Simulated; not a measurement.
# BHS₂ (singlet): one geometry, many settings at a displaced geometry (v2)

Aim: run BHS₂ (singlet) at one geometry under a spread of methods and options, and see what each costs and gives.

Computed with an electronic-structure code, Gaussian basis. Level: the settings change from run to run.

12 further runs of the same task are left out: 4 that didn't finish, 8 set aside as unsound or not needed. Runs told in other sessions of the task aren't counted.

## (1) The system

The geometry is a PBE0/def2-TZVP stationary point (not a proven minimum) with its atoms shifted at random (size 0.100 Å).

4 atoms, charge 0, spin multiplicity 1.

Atoms are counted from 1 here; the program's logs count them from 0.

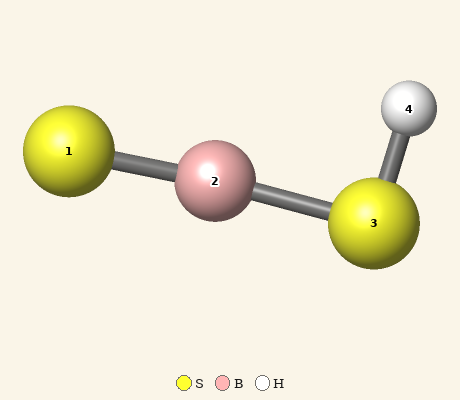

The geometry (sulfur yellow, boron pink, hydrogen white); atoms are numbered from 1 in the order of the file.

## (2) CCSD on UHF/cc-pVDZ

in.yaml

```yaml
crystal:
  periodic: [false, false, false]
  atoms:
    - {symbol: S, position_ang: [0.064576, -0.266352, 2.111802]}
    - {symbol: B, position_ang: [-0.100329, -0.265400, 0.514347]}
    - {symbol: S, position_ang: [-0.023677, -0.375796, -1.249657]}
    - {symbol: H, position_ang: [0.059430, 0.907548, -1.376492]}
basis:
  gaussian: {orbitals: cc-pVDZ}
magnetization: {spin_polarized: true, initial_magnetization: 0}
hamiltonian: {pseudopotentials: {relativity: scalar}}
correlation: {method: ccsd, electrons: outside_noble_gas}
scf: {lower_state_search: full}
```

Command:

```bash
$ dft run in.yaml --threads 1 --pin off --events-out ev --progress --plain --max-ram 2393MiB
```

What it wrote:

```text
Functional definition: HF
  name "HF"
  cite "Fock, Z. Phys. 61, 126 (1930) doi:10.1007/BF01340294"
  parent pbe
  exchange = exact_x
  correlation = 0
562 factors; integrals over basis functions are off by at most 1.3e-3 eV
mean field evaluation 1: about -22374.6611 eV, gradient 1.3e1 eV
mean field evaluation 2: about -22374.7097 eV, gradient 1.3e1 eV
mean field evaluation 4: about -22376.0727 eV, gradient 1.7e0 eV
mean field evaluation 8: about -22376.1119 eV, gradient 1.4e-1 eV
mean field evaluation 16: about -22376.0364 eV, gradient 4.4e-1 eV
mean field -22376.11231721 eV, -822.3069605837 hartree, gradient 9.5e-6 eV, S^2 0.000000; 0 other end points of the search recorded, 0 dependent functions left out
11 core orbitals not correlated: weight in the atoms' cores, before any rotation towards them, 1.000 or more for the frozen orbitals, at most 0.000 for the correlated occupied ones
reference -22376.11231721 eV, -822.3069605837 hartree; 8, 8 occupied and 36, 36 virtual orbitals, 562 factors
second order -9.18194256 eV of doubles, -0.00000000 eV of singles
cycle   1  -9.61635106 eV  change   -4.3e-1 eV  update   9.5e-2
cycle   2  -9.88824410 eV  change   -2.7e-1 eV  update   2.8e-2
cycle   3  -9.96924339 eV  change   -8.1e-2 eV  update   1.7e-2
cycle   4  -9.96660798 eV  change    2.6e-3 eV  update   4.1e-3
cycle   5  -9.96527043 eV  change    1.3e-3 eV  update   1.4e-3
cycle   6  -9.96502908 eV  change    2.4e-4 eV  update   4.1e-4
cycle   7  -9.96500892 eV  change    2.0e-5 eV  update   1.5e-4
cycle   8  -9.96507176 eV  change   -6.3e-5 eV  update   6.1e-5
cycle   9  -9.96506623 eV  change    5.5e-6 eV  update   2.1e-5
cycle  10  -9.96506217 eV  change    4.1e-6 eV  update   7.4e-6
Total energy: -22386.07737937 eV, -822.6731698637 hartree
Relativity: scalar
```

Run time: 1.6 s. Hardware: 1 thread of AMD EPYC 7B13, shared host.

From the report: ⟨S²⟩ of the determinant 0.000 (pure singlet: 0.00); correlation -9.9651 eV; T1 0.018; largest double amplitude 0.08.

## (3) MRCISD+Q(relaxed)(8,6)/STO-3G

in.yaml

```yaml
crystal:
  periodic: [false, false, false]
  atoms:
    - {symbol: S, position_ang: [0.064576, -0.266352, 2.111802]}
    - {symbol: B, position_ang: [-0.100329, -0.265400, 0.514347]}
    - {symbol: S, position_ang: [-0.023677, -0.375796, -1.249657]}
    - {symbol: H, position_ang: [0.059430, 0.907548, -1.376492]}
basis:
  gaussian: {orbitals: STO-3G}
hamiltonian: {pseudopotentials: {relativity: scalar}}
correlation: {method: fic_mrcisd_q_relaxed, electrons: outside_noble_gas, active_space: {window: {electrons: 8, orbitals: 6}}}
```

The command is unchanged.

What it wrote:

```text
Functional definition: HF
  name "HF"
  cite "Fock, Z. Phys. 61, 126 (1930) doi:10.1007/BF01340294"
  parent pbe
  exchange = exact_x
  correlation = 0
269 factors; integrals over basis functions are off by at most 3.9e-5 eV
mean field evaluation 1: about -22119.9856 eV, gradient 2.7e1 eV
mean field evaluation 2: about -22120.0091 eV, gradient 2.7e1 eV
mean field evaluation 4: about -22123.0469 eV, gradient 1.7e0 eV
mean field evaluation 8: about -22123.0671 eV, gradient 1.8e-2 eV
mean field -22123.06709853 eV, -813.0077203175 hartree, gradient 8.0e-7 eV, S^2 0.000000; 0 other end points of the search recorded, 0 dependent functions left out
reference -22123.06709853 eV, -813.0077203175 hartree; 19, 19 occupied and 5, 5 virtual orbitals, 269 factors
state -22124.74658737 eV, -813.0694403941 hartree
contracted CI cycle   1: correlation 0.00000000 eV, 0.0000000000 hartree, residual 9.74e0 eV
contracted CI cycle   2: correlation -2.05171591 eV, -0.0753991691 hartree, residual 2.09e0 eV
contracted CI cycle   3: correlation -2.15646366 eV, -0.0792485777 hartree, residual 9.93e-1 eV
contracted CI cycle   4: correlation -2.17509168 eV, -0.0799331447 hartree, residual 4.23e-1 eV
contracted CI cycle   5: correlation -2.17860304 eV, -0.0800621849 hartree, residual 1.52e-1 eV
contracted CI cycle   6: correlation -2.17911549 eV, -0.0800810172 hartree, residual 6.67e-2 eV
contracted CI cycle   7: correlation -2.17921126 eV, -0.0800845367 hartree, residual 2.63e-2 eV
contracted CI cycle   8: correlation -2.17922699 eV, -0.0800851149 hartree, residual 1.04e-2 eV
contracted CI cycle   9: correlation -2.17922967 eV, -0.0800852133 hartree, residual 4.06e-3 eV
contracted CI cycle  10: correlation -2.17923008 eV, -0.0800852284 hartree, residual 1.42e-3 eV
state -22124.74658737 eV, -813.0694403941 hartree; corrected -22127.04596369 eV, -813.1539409151 hartree
Total energy: -22127.04596369 eV, -813.1539409151 hartree
Relativity: scalar
```

Run time: 1.1 s. Hardware: 1 thread of AMD EPYC 7B13, shared host.

From the report: 225 determinants; active occupations 2.00, 1.99, 1.94, 1.93, 0.08, 0.06.

## (4) CCSD(T)/cc-pVDZ

in.yaml

```yaml
crystal:
  periodic: [false, false, false]
  atoms:
    - {symbol: S, position_ang: [0.064576, -0.266352, 2.111802]}
    - {symbol: B, position_ang: [-0.100329, -0.265400, 0.514347]}
    - {symbol: S, position_ang: [-0.023677, -0.375796, -1.249657]}
    - {symbol: H, position_ang: [0.059430, 0.907548, -1.376492]}
basis:
  gaussian: {orbitals: cc-pVDZ}
magnetization: {spin_polarized: true, initial_magnetization: 0}
hamiltonian: {xc: {name: r2SCAN}}
correlation: {method: ccsd_t, electrons: valence}
scf: {lower_state_search: off}
```

Launched as before.

What it wrote:

```text
Functional definition: r2SCAN
  name "r2SCAN"
  cite "Furness, Kaplan, Ning, Perdew & Sun, J. Phys. Chem. Lett. 11, 8208 (2020) doi:10.1021/acs.jpclett.0c02405"
  cite "Furness, Kaplan, Ning, Perdew & Sun, J. Phys. Chem. Lett. 11, 9248 (2020) doi:10.1021/acs.jpclett.0c03077"
  parent r2scan
  parameter k0 = 0.174
  parameter k1 = 0.065
  parameter a1 = 4.9479
  exchange = r2scan_x(k0 = k0, k1 = k1, a1 = a1)
  correlation = r2scan_c
these checks for a lower state are left out or cut short: stability, starts, cluster_reference, orbital_swaps, neighbouring_geometries, increment
562 factors; integrals over basis functions are off by at most 1.3e-3 eV
mean field evaluation 1: about -22361.4576 eV, gradient 1.3e1 eV
mean field evaluation 2: about -22361.4524 eV, gradient 1.3e1 eV
mean field evaluation 4: about -22362.3423 eV, gradient 7.2e0 eV
mean field evaluation 8: about -22362.6619 eV, gradient 5.1e-2 eV
mean field evaluation 16: about -22362.6619 eV, gradient 7.0e-6 eV
mean field -22362.66194611 eV, -821.8126685627 hartree, gradient 7.0e-6 eV, S^2 0.000000; 0 other end points of the search recorded, 0 dependent functions left out
11 core orbitals not correlated: weight in the atoms' cores, before any rotation towards them, 1.000 or more for the frozen orbitals, at most 0.000 for the correlated occupied ones
reference -22323.25164800 eV, -820.3643668207 hartree; 8, 8 occupied and 36, 36 virtual orbitals, 562 factors
second order -9.60993327 eV of doubles, -0.26344676 eV of singles
cycle   1  -9.89534426 eV  change   -3.6e-2 eV  update   1.0e-1
cycle   2  -10.17420793 eV  change   -2.8e-1 eV  update   3.6e-2
cycle   3  -10.25811410 eV  change   -8.4e-2 eV  update   1.3e-2
cycle   4  -10.26021792 eV  change   -2.1e-3 eV  update   3.3e-3
cycle   5  -10.25989809 eV  change    3.2e-4 eV  update   1.5e-3
cycle   6  -10.25954718 eV  change    3.5e-4 eV  update   4.3e-4
cycle   7  -10.25947712 eV  change    7.0e-5 eV  update   1.5e-4
cycle   8  -10.25952113 eV  change   -4.4e-5 eV  update   4.4e-5
cycle   9  -10.25951671 eV  change    4.4e-6 eV  update   1.5e-5
perturbative correction -0.44920444 eV, -0.0165079588 hartree
Total energy: -22333.96036916 eV, -820.7579050645 hartree
Checks for a lower state left out: stability, starts, cluster_reference, orbital_swaps, neighbouring_geometries, increment
```

Wall time 2.8 s (1 thread of AMD EPYC 7B13, shared host).

From the report: ⟨S²⟩ of the determinant 0.000 (pure singlet: 0.00); correlation -10.7087 eV; T1 0.012; largest double amplitude 0.07. The orbitals are Kohn-Sham ones, so correlation energy and T1 don't compare with those on Hartree-Fock orbitals.

## (5) HF/6-31G*

in.yaml

```yaml
crystal:
  periodic: [false, false, false]
  atoms:
    - {symbol: S, position_ang: [0.064576, -0.266352, 2.111802]}
    - {symbol: B, position_ang: [-0.100329, -0.265400, 0.514347]}
    - {symbol: S, position_ang: [-0.023677, -0.375796, -1.249657]}
    - {symbol: H, position_ang: [0.059430, 0.907548, -1.376492]}
basis:
  gaussian: {orbitals: "6-31G*"}
magnetization: {spin_polarized: false}
hamiltonian: {xc: hf}
output: {orbitals: {seedname: orbitals}}
```

Same command.

What it wrote:

```text
Functional definition: HF
  name "HF"
  cite "Fock, Z. Phys. 61, 126 (1930) doi:10.1007/BF01340294"
  parent pbe
  exchange = exact_x
  correlation = 0
509 factors; integrals over basis functions are off by at most 8.2e-4 eV
mean field evaluation 1: about -22320.6871 eV, gradient 2.0e1 eV
mean field evaluation 2: about -22320.7437 eV, gradient 2.0e1 eV
mean field evaluation 4: about -22322.3672 eV, gradient 2.4e0 eV
mean field evaluation 8: about -22322.4042 eV, gradient 1.7e-1 eV
mean field -22322.40450297 eV, -820.3332348151 hartree, gradient 1.7e-5 eV, S^2 0.000000; 0 other end points of the search recorded, 0 dependent functions left out
reference -22322.40450297 eV, -820.3332348151 hartree; 19, 19 occupied and 36, 36 virtual orbitals, 509 factors
Total energy: -22322.40450297 eV, -820.3332348151 hartree
```

Wall time 0.33 s (1 thread of AMD EPYC 7B13, shared host).

## (6) CISD/cc-pVDZ

in.yaml: that of step 5 with these lines changed.

```diff
@@ -8,5 +8,4 @@
 basis:
-  gaussian: {orbitals: "6-31G*"}
-magnetization: {spin_polarized: false}
-hamiltonian: {xc: hf}
-output: {orbitals: {seedname: orbitals}}
+  gaussian: {orbitals: cc-pVDZ}
+correlation: {active_space: {ras: {orbitals: [8, 0, 36], electrons: 16, max_holes: 2, max_particles: 2}, fixed_orbitals: true}}
+accuracy: high
```

The command is unchanged.

What it wrote:

```text
Functional definition: HF
  name "HF"
  cite "Fock, Z. Phys. 61, 126 (1930) doi:10.1007/BF01340294"
  parent pbe
  exchange = exact_x
  correlation = 0
1164 factors; integrals over basis functions are off by at most 3.6e-9 eV
mean field evaluation 1: about -22322.2325 eV, gradient 1.8e1 eV
mean field evaluation 2: about -22322.2735 eV, gradient 1.8e1 eV
mean field evaluation 4: about -22323.6364 eV, gradient 2.4e0 eV
mean field evaluation 8: about -22323.6743 eV, gradient 1.9e-1 eV
mean field -22323.67466662 eV, -820.3799124681 hartree, gradient 9.0e-8 eV, S^2 0.000000; 0 other end points of the search recorded, 0 dependent functions left out
reference -22323.67466662 eV, -820.3799124681 hartree; 19, 19 occupied and 36, 36 virtual orbitals, 1164 factors
state -22332.47256288 eV, -820.7032291923 hartree
Total energy: -22332.47256288 eV, -820.7032291923 hartree
```

Run time: 2.8 s. Hardware: 1 thread of AMD EPYC 7B13, shared host.

From the report: 118,801 determinants.

## (7) HF/cc-pVDZ

in.yaml: that of step 6 with these lines changed.

```diff
@@ -9,3 +9,5 @@
   gaussian: {orbitals: cc-pVDZ}
-correlation: {active_space: {ras: {orbitals: [8, 0, 36], electrons: 16, max_holes: 2, max_particles: 2}, fixed_orbitals: true}}
+magnetization: {spin_polarized: true, initial_magnetization: 0}
+hamiltonian: {xc: hf}
 accuracy: high
+output: {orbitals: {seedname: orbitals}}
```

Same command.

What it wrote:

```text
Functional definition: HF
  name "HF"
  cite "Fock, Z. Phys. 61, 126 (1930) doi:10.1007/BF01340294"
  parent pbe
  exchange = exact_x
  correlation = 0
1164 factors; integrals over basis functions are off by at most 3.6e-9 eV
mean field evaluation 1: about -22322.2325 eV, gradient 1.3e1 eV
mean field evaluation 2: about -22322.2735 eV, gradient 1.3e1 eV
mean field evaluation 4: about -22323.6364 eV, gradient 1.7e0 eV
mean field evaluation 8: about -22323.6743 eV, gradient 1.4e-1 eV
mean field -22323.67466662 eV, -820.3799124681 hartree, gradient 6.6e-8 eV, S^2 0.000000; 0 other end points of the search recorded, 0 dependent functions left out
reference -22323.67466662 eV, -820.3799124681 hartree; 19, 19 occupied and 36, 36 virtual orbitals, 1164 factors
Total energy: -22323.67466662 eV, -820.3799124681 hartree
```

Wall time 1.1 s (1 thread of AMD EPYC 7B13, shared host).

From the report: ⟨S²⟩ of the determinant 0.000 (pure singlet: 0.00).

## (8) CASSCF(2,8)/6-31G

in.yaml: that of step 7 with these lines changed.

```diff
@@ -8,6 +8,3 @@
 basis:
-  gaussian: {orbitals: cc-pVDZ}
-magnetization: {spin_polarized: true, initial_magnetization: 0}
-hamiltonian: {xc: hf}
-accuracy: high
-output: {orbitals: {seedname: orbitals}}
+  gaussian: {orbitals: 6-31G}
+correlation: {active_space: {window: {electrons: 2, orbitals: 8}, states: [{multiplicity: 1, weights: [0.5, 1, 1, 1]}, {multiplicity: 3, weights: [1]}]}}
```

Launched as before.

What it wrote:

```text
Functional definition: HF
  name "HF"
  cite "Fock, Z. Phys. 61, 126 (1930) doi:10.1007/BF01340294"
  parent pbe
  exchange = exact_x
  correlation = 0
760 factors; integrals over basis functions are off by at most 7.3e-8 eV
mean field evaluation 1: about -22318.2000 eV, gradient 2.1e1 eV
mean field evaluation 2: about -22318.2076 eV, gradient 2.1e1 eV
mean field evaluation 4: about -22320.1159 eV, gradient 2.0e0 eV
mean field evaluation 8: about -22320.1422 eV, gradient 3.7e-4 eV
mean field -22320.14219976 eV, -820.2500967056 hartree, gradient 8.3e-7 eV, S^2 0.000000; 0 other end points of the search recorded, 0 dependent functions left out
reference -22320.14219976 eV, -820.2500967056 hartree; 19, 19 occupied and 18, 18 virtual orbitals, 760 factors
state -22320.28423796 eV, -820.2553165132 hartree
state -22315.59270661 eV, -820.0829059160 hartree
state -22312.89844802 eV, -819.9838937391 hartree
state -22311.42502871 eV, -819.9297465780 hartree
state -22315.94073887 eV, -820.0956958657 hartree
Total energy: -22314.66645360 eV, -820.0488667456 hartree
```

Wall time 8 s (1 thread of AMD EPYC 7B13, shared host).

From the report: 64 determinants; active occupations (of the averaged states) 1.13, 0.44, 0.22, 0.21, 0.00, 0.00, 0.00, 0.00.

## (9) BCCD on UHF/STO-3G

in.yaml: that of step 8 with these lines changed.

```diff
@@ -8,3 +8,5 @@
 basis:
-  gaussian: {orbitals: 6-31G}
-correlation: {active_space: {window: {electrons: 2, orbitals: 8}, states: [{multiplicity: 1, weights: [0.5, 1, 1, 1]}, {multiplicity: 3, weights: [1]}]}}
+  gaussian: {orbitals: STO-3G}
+magnetization: {spin_polarized: true, initial_magnetization: 0}
+correlation: {method: bccd, electrons: valence}
+output: {forces: true}
```

Same command.

What it wrote:

```text
Functional definition: HF
  name "HF"
  cite "Fock, Z. Phys. 61, 126 (1930) doi:10.1007/BF01340294"
  parent pbe
  exchange = exact_x
  correlation = 0
269 factors; integrals over basis functions are off by at most 3.9e-5 eV
mean field evaluation 1: about -22074.4542 eV, gradient 1.9e1 eV
mean field evaluation 2: about -22074.4777 eV, gradient 1.9e1 eV
mean field evaluation 4: about -22077.4982 eV, gradient 1.2e0 eV
mean field evaluation 8: about -22077.5180 eV, gradient 1.2e-2 eV
mean field evaluation 16: about -22075.9973 eV, gradient 7.7e0 eV
mean field evaluation 32: about -22072.5180 eV, gradient 2.9e-1 eV
mean field -22077.51804826 eV, -811.3338235943 hartree, gradient 7.5e-6 eV, S^2 0.000000; 2 other end points of the search recorded, 0 dependent functions left out
11 core orbitals not correlated: weight in the atoms' cores, before any rotation towards them, 1.000 or more for the frozen orbitals, at most 0.000 for the correlated occupied ones
reference -22077.51804826 eV, -811.3338235943 hartree; 8, 8 occupied and 5, 5 virtual orbitals, 269 factors
second order -3.41009413 eV of doubles, -0.00000000 eV of singles
cycle   1  -3.29934404 eV  change    1.1e-1 eV  update   1.3e-1
cycle   2  -3.60397945 eV  change   -3.0e-1 eV  update   6.3e-2
cycle   3  -3.69975792 eV  change   -9.6e-2 eV  update   2.1e-2
cycle   4  -3.70154053 eV  change   -1.8e-3 eV  update   4.9e-3
cycle   5  -3.70333762 eV  change   -1.8e-3 eV  update   1.7e-3
cycle   6  -3.70354136 eV  change   -2.0e-4 eV  update   5.0e-4
cycle   7  -3.70339660 eV  change    1.4e-4 eV  update   2.2e-4
cycle   8  -3.70352371 eV  change   -1.3e-4 eV  update   1.0e-4
cycle   9  -3.70351540 eV  change    8.3e-6 eV  update   2.6e-5
cycle  10  -3.70351644 eV  change   -1.0e-6 eV  update   9.4e-6
cycle  11  -3.70351716 eV  change   -7.2e-7 eV  update   2.8e-6
cycle  12  -3.70351821 eV  change   -1.1e-6 eV  update   9.2e-7
cycle  13  -3.70351823 eV  change   -2.2e-8 eV  update   3.0e-7
the calculation of the forces begins
Total energy: -22081.22156649 eV, -811.4699253789 hartree
Atom 0 at     0.064576    -0.266352     2.111802 Å, force    -0.456691     0.050817    -2.268542 eV/Å
Atom 1 at    -0.100329    -0.265400     0.514347 Å, force     0.646425    -0.267196     2.286599 eV/Å
Atom 2 at    -0.023677    -0.375796    -1.249657 Å, force    -0.366532    -2.470614     0.484908 eV/Å
Atom 3 at     0.059430     0.907548    -1.376492 Å, force     0.176798     2.686993    -0.502964 eV/Å
Dipole moment:    -0.007460     0.150668    -0.102389 e Å
```

It took 0.57 s on 1 thread of AMD EPYC 7B13, shared host.

From the report: ⟨S²⟩ of the determinant 0.000 (pure singlet: 0.00); correlation -3.7035 eV; largest double amplitude 0.12.

## (10) CASCI(8,4)/6-31G

in.yaml: that of step 9 with these lines changed.

```diff
@@ -8,5 +8,4 @@
 basis:
-  gaussian: {orbitals: STO-3G}
-magnetization: {spin_polarized: true, initial_magnetization: 0}
-correlation: {method: bccd, electrons: valence}
-output: {forces: true}
+  gaussian: {orbitals: 6-31G}
+correlation: {active_space: {window: {electrons: 8, orbitals: 4}, fixed_orbitals: true}}
+scf: {lower_state_search: off}
```

Launched as before.

What it wrote:

```text
Functional definition: HF
  name "HF"
  cite "Fock, Z. Phys. 61, 126 (1930) doi:10.1007/BF01340294"
  parent pbe
  exchange = exact_x
  correlation = 0
these checks for a lower state are left out or cut short: stability, starts, cluster_reference, orbital_swaps, neighbouring_geometries, increment
438 factors; integrals over basis functions are off by at most 2.6e-4 eV
mean field evaluation 1: about -22318.1994 eV, gradient 2.1e1 eV
mean field evaluation 2: about -22318.2072 eV, gradient 2.1e1 eV
mean field evaluation 4: about -22320.1155 eV, gradient 2.0e0 eV
mean field evaluation 8: about -22320.1420 eV, gradient 3.8e-4 eV
mean field -22320.14196758 eV, -820.2500881729 hartree, gradient 9.4e-7 eV, S^2 0.000000; 0 other end points of the search recorded, 0 dependent functions left out
reference -22320.14196758 eV, -820.2500881729 hartree; 19, 19 occupied and 18, 18 virtual orbitals, 438 factors
state -22320.14196758 eV, -820.2500881729 hartree
Total energy: -22320.14196758 eV, -820.2500881729 hartree
Checks for a lower state left out: stability, starts, cluster_reference, orbital_swaps, neighbouring_geometries, increment
```

It took 0.24 s on 1 thread of AMD EPYC 7B13, shared host.

From the report: 1 determinant; active occupations 2.00, 2.00, 2.00, 2.00. With so small a space the active step adds no correlation: the energy is the mean field's.

## (11) The runs in one table

Where basis and cores are those of an earlier RCCSDT(Q)/cc-pVDZ run (-22334.0988 eV), and the records show the same count of frozen orbitals and kind of state, the miss against it is given; a blank cell means that this couldn't be shown.

```csv
level,correlated,functions,energy (eV),from RCCSDT(Q) (meV),time
CCSD on UHF/cc-pVDZ (relativity set),outside noble gas,55,-22386.0774,,1.6 s
"MRCISD+Q(relaxed)(8,6)/STO-3G (relativity set)",outside noble gas,24,-22127.0460,,1.1 s
CCSD(T)/cc-pVDZ (on r2SCAN orbitals),valence,55,-22333.9604,138.5,2.8 s
HF/6-31G*,,55,-22322.4045,,0.33 s
CISD/cc-pVDZ,outside noble gas,55,-22332.4726,1626.3,2.8 s
HF/cc-pVDZ,,55,-22323.6747,10424.2,1.1 s
"CASSCF(2,8)/6-31G (mean of several states)",,37,-22314.6665,,8 s
BCCD on UHF/STO-3G,valence,24,-22081.2216,,0.57 s
"CASCI(8,4)/6-31G",,37,-22320.1420,,0.24 s
```

## (12) What came out

| quantity | value |
| --- | --- |
| runs | 9 |
| quickest | CASCI(8,4)/6-31G, 0.24 s |
| slowest | CASSCF(2,8)/6-31G (mean of several states), 8 s |

In words: Total energies in different bases, with other cores or another treatment of relativity can't be set against each other. CASSCF(2,8)/6-31G (mean of several states) took 33 times as long as CASCI(8,4)/6-31G; the jobs differ in more than the method. Among the correlated runs with a miss given, it spans +138 to +1626 meV. Hartree-Fock, CASSCF and CASCI lack dynamic correlation by design. Cores frozen from Kohn-Sham orbitals shift the total energy.
